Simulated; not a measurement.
# Ge_Al in AlN (P6_3mc), charge +1, part 2 of 2

How does the lattice of AlN (P6_3mc) respond to Ge_Al at charge +1, and which states lie at the filling edge? The model is a cell of 72 host atoms with 1 Al taken out and 1 Ge put in.

Plane-wave PAW DFT, r2SCAN; relaxation and single points of a defect supercell at fixed charge in a uniform background.

So far: The starting structure; Relaxing the atoms, r2SCAN.

### 3. Single point on the relaxed structure

Level of this step: plane-wave PAW DFT, r2SCAN; single point of a charged defect supercell on the structure relaxed with r2SCAN; PAW set soft_1.

The relaxed structure is kept and the sampling changed to a 2×2×2 shifted mesh. This run also reports how far each state near the gap is spread.

The sampling is now a 2×2×2 shifted mesh.

qp1.point/input.yaml reads:

```yaml
crystal:
  checkpoint: "../qp1.relax.run"
  host: checkpoint
total_charge: 1
basis:
  ecutwfc: 500
  xc_grid: 2
hamiltonian:
  xc: r2scan
  pseudopotentials: { kind: paw, paw: { folder: soft_1 } }
kpoints:
  mp_grid: { grid: [2, 2, 2], shift: [0.5, 0.5, 0.5] }
scf:
  occupations: { method: fermi_dirac, width: 0.01 }
  max_iter: 60
output:
  forces: true
  eigenvalues: true
  charged_corrections:
    epsilon: [4.49, 4.49, 4.72]
    static_epsilon: [8.15, 8.15, 9.65]
    defect_position: [0.444444, 0.555556, 0.499602]
  eigenstates: { localisation: true }
  populations: true
  band_densities: [{ bands: [v1, v1] }, { bands: [c1, c1] }]
  write_density: true
  write_potential: true
  volumetric_format: npy
  elf: true
checkpoint:
  read: "../qp1.relax.run"
  write: "../qp1.point.run"
  compress: false
  write_wavefunctions: false
  write_every: 100000
```

The run is started by

```console
$ dft run input.yaml --threads 4 --pin off --max-ram 7536MiB --backend cpu --events-out ev --progress --plain --runs-dir out
```

Numbers of over 12 decimals in the logs are rounded to 6 here.

What it wrote:

```text
[...]
crystal.checkpoint: the structure is that of <dir>, a `relax` run, at its step 5: its result, under r2scan at a charge of 1 e; 72 atoms read, 0 with a starting moment; crystal.structure_sha256 for this input is
[...]
Crystal: 72 atoms, lattice volume = 748.907 Å³
Basis set: ecut = 500 eV, 18913 PW (Γ), exchange–correlation on 144×144×150 points (8 copies of the dense FFT grid, shifted against one another)
Bands: 221, of which v1, the nominal top of the filled ones, is band 149 counted from 1 (148 counted from 0)
Symmetry: 1 space group operations
[...]
k-points: 4 of 8 (time reversal used)
[...]
SCF iter   6: F=-37194.435262 eV  HF=-37194.435262 eV  |F-HF|=1.53e-8  |Δ(HF+E_count)|=   6.85e-7  Δρ=3.06e-6  dr2=4.80e-8  dr2_τ=5.15e-9  ethr=3.36e-11  ⟨swp⟩=12.0  Hψ=6101  notcnv=0
SCF 1 converged in 6 iterations: F = -37194.435262 eV  dr2 = 4.80e-8
[...]
SCF converged after 6 iterations
Free energy (F): -37194.435262 eV
[...]
Internal energy: -37194.435262 eV  (E = F + TS)
E sigma→0 (E₀):  -37194.435262 eV
Fermi energy:    9.539894 eV
[...]
--- Forces (eV/Å), atoms counted from 1 ---
  atom   1  Al     0.02875947    -0.01659896    -0.01973846
  atom   2  Al    -0.04003420     0.00928178    -0.02895436
  [... 8 atoms left out ...]
  atom  11  N      0.05243870     0.01537217     0.01403222
  [... 1 atom left out ...]
  atom  13  Al     0.01923130    -0.01973487    -0.01952735
  [... 20 atoms left out ...]
  atom  34  Ge    -0.01123235     0.00804191     0.00222316
  atom  35  N      0.02469907    -0.01664136     0.01455987
  atom  36  N     -0.03865142     0.02242202     0.01141667
  atom  37  Al     0.03089503    -0.01941261    -0.01827807
  [... 2 atoms left out ...]
  atom  40  N     -0.03655079     0.02312048    -0.00206118
  atom  41  Al     0.02647142    -0.01900078    -0.01528099
  [... 1 atom left out ...]
  atom  43  N      0.01185787    -0.05337026     0.01439095
  [... 1 atom left out ...]
  atom  45  Al     0.02530751    -0.00753219    -0.01874860
  [... 27 atoms left out ...]
  max |Σ_I F_I| component: 3.21e-2 eV/Å
[...]
F Makov-Payne    = n/a  (the rows are of the electrons' constant alone; dft place-levels tells what screens the charge)
[...]
--- Band table (eV) ---
[...]
[... further k-points left out ...]
--- Löwdin populations: 72 sites ---
  site symbol       q [e]
     0     Al      1.8551
     1     Al      1.8559
  [... 8 atoms left out ...]
    10      N      5.9516
  [... 1 atom left out ...]
    12     Al      1.8564
  [... 20 atoms left out ...]
    33     Ge     12.8112
    34      N      5.9514
    35      N      6.0687
    36     Al      1.8565
  [... 2 atoms left out ...]
    39      N      5.9577
    40     Al      1.8554
  [... 1 atom left out ...]
    42      N      5.9516
  [... 1 atom left out ...]
    44     Al      1.8564
  [... 27 atoms left out ...]
  spilling = 0.008029 (of n_electrons = 298.000000)
--- Band densities, each state counted as filled ---
  window                                       electrons  max residual (eV)  cut levels
  bands: [v1, v1]                               2.000000             2.8e-9           0
  bands: [c1, c1]                               2.000000             1.7e-4           0
```

Wall time 83 s (4 threads of Arm Neoverse V1, shared host); peak memory 4 GiB.

Under r2SCAN at a 2×2×2 shifted mesh the largest force component on this structure is 0.05 eV/Å.

From eigenstates.tsv, first k-point; energies on the run's zero. The participation number counts the atoms that a state is spread over, of 72; bands count from 0.

```tsv
spin	band	energy (eV)	occupation	participation	largest share on	share
both	143	6.471	2.00	40.2	N55	0.05
both	144	6.484	2.00	39.6	N39	0.05
both	145	6.643	2.00	41.0	N36	0.05
both	146	6.673	2.00	40.9	N23	0.04
both	147	6.714	2.00	36.7	N52	0.05
both	148	6.821	2.00	42.5	N20	0.04
both	149	12.559	0.00	18.8	Ge34	0.16
both	150	12.928	0.00	57.0	Ge34	0.05
both	151	12.987	0.00	54.2	Ge34	0.05
both	152	13.199	0.00	57.9	Ge34	0.05
both	153	13.255	0.00	66.3	Al49	0.03
```

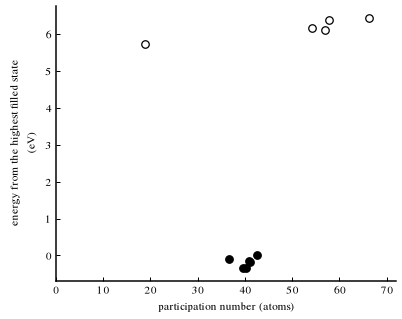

States next to the filling edge at the first k-point: energy against spread. Filled marks are occupied, open marks empty.

Under r2SCAN at the first k-point of a 2×2×2 shifted mesh, the highest filled state is spread over 42 of 72 atoms, and the lowest empty one, 5.74 eV above it, is spread over 19 of 72 atoms.

Valence electrons by atom (Löwdin), nearest atoms first, with the excess over far atoms of the same element, which can also hold differences between inequivalent host sites (the log counts sites from 0):

```tsv
atom	distance from the centre (Å)	electrons	excess
Ge34	0.00	12.811	-
N35	1.87	5.951	-0.111
N43	1.87	5.952	-0.111
N11	1.87	5.952	-0.111
N40	1.88	5.958	-0.105
N36	3.08	6.069	0.006
Al45	3.09	1.856	0.000
Al13	3.09	1.856	0.000
```

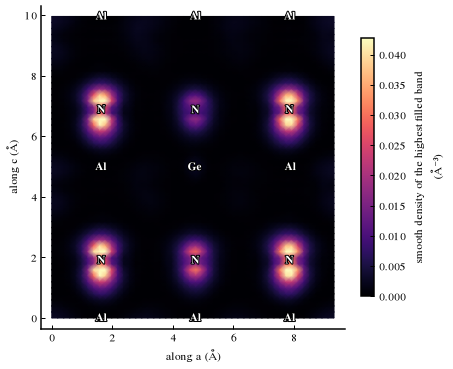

Smooth density of the highest filled band in the ac plane at fractional y = 0.556, through the centre, with atoms of Al and N and Ge within 0.45 Å of it.

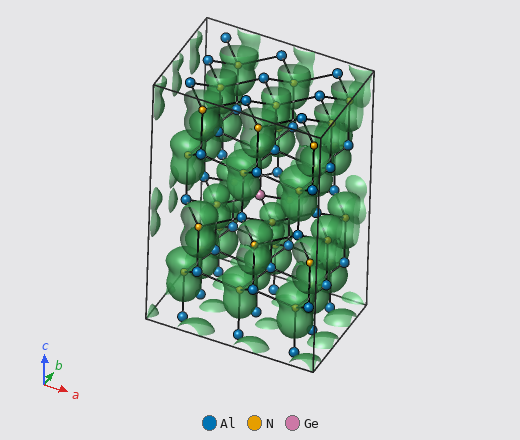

Surface of smooth density of the highest filled band = 0.0051 Å⁻³, which holds about 70 % of the integral of its size.

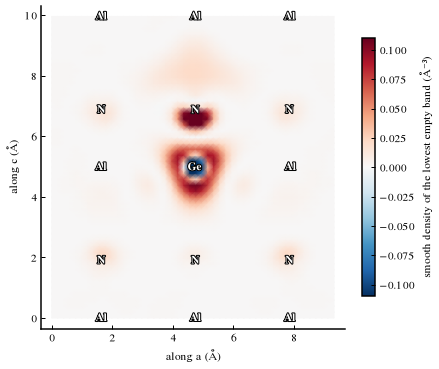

Smooth density of the lowest empty band in the ac plane at fractional y = 0.556, through the centre, with atoms of Al and N and Ge within 0.45 Å of it.

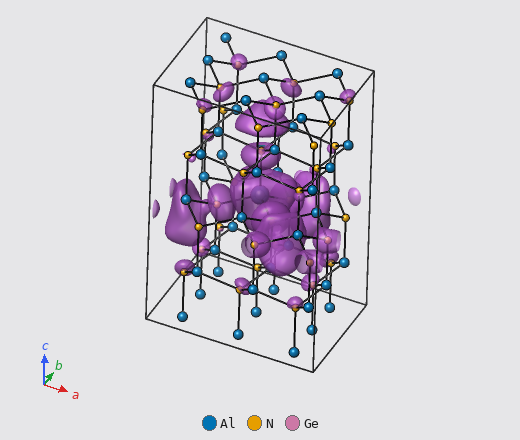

Surfaces of smooth density of the lowest empty band = ±0.011 Å⁻³, which hold about 50 % of the integral of its size. The two colours are the two signs.

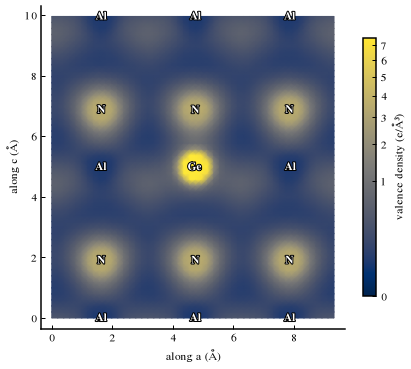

Valence density in the ac plane at fractional y = 0.556, through the centre, with atoms of Al and N and Ge within 0.45 Å of it. It is the smooth field of the valence electrons, not physical close to the nuclei. The colour scale is stretched toward low values.

From the caveats of place-levels on the r2SCAN run of this state at a 2×2×2 shifted mesh, each cut to its opening words:

- charge +1: it parts from the run at its places by a charge that spreads by about 1.9 Å along one vector (1.4 Å or more is wide), by its potential at epsilon [4.49, 4.49, [...]

### 4. Results

| Item | Value |
| --- | --- |
| charge | +1 |
| total moment | none, the run has no spin polarisation |
| energy gained in the first finished relaxation of this state as set up | 2.38 eV, from the randomly displaced start |
| largest displacement from the ideal sites | 0.03 Å |
| neighbours of Ge34 | N 1.87, N 1.87, N 1.87, N 1.88, N 3.08, Al 3.09, Al 3.09, Al 3.09, Al 3.10, Al 3.10, Al 3.10, Al 3.13, Al 3.13, Al 3.13 Å |
| move of Ge34 off its site | 0.01 Å |
| highest filled state at the first k-point | spread over 42 of 72 atoms |
| lowest empty state at the first k-point | 5.74 eV above it, spread over 19 of 72 atoms |

What this shows: At charge +1 the cell relaxes by 2.38 eV from its start (a figure that depends in part on that start) in its first finished relaxation; after the last one (r2SCAN) atoms stand up to 0.03 Å from the ideal sites; at the first k-point the highest filled state is spread over 42 of 72 atoms and the lowest empty one lies 5.74 eV above it. place-levels (r2SCAN) holds charge +1 at 0 μB, and puts (+1/0) at 4.57 eV (no change of the lowest state) above the valence top, with a gap of 4.88 eV. The energy fell by 2.380 eV from the randomly displaced start; against the sites as typed, Al41 ends farthest off, by 0.03 Å, once the mean shift is taken out. Against a neutral run at the same places, place-levels reads the difference in charge as wide (1.90 Å where it is widest against the cell, wide from 1.40 Å); the carrier so read can be that of either run. What this leaves open: r2SCAN makes the gap too small and tends to spread out bound carriers.

[Logs are printed without paths, hosts, clocks, repeated set-up lines and the standing remarks that a program may print on its own settings, such as how far it seeks lower states.]

[Hosts, paths, dates, database ids (printed as entryN), source tags and the programs' standing remarks are cut or masked in the printed files.]

[A defect's name tells the site on which it was built; relaxed atoms can leave that site.]

[For some hosts the program warned that the k-mesh of the response run may be too coarse for force constants and the static dielectric constant; such warnings are not shown here.]
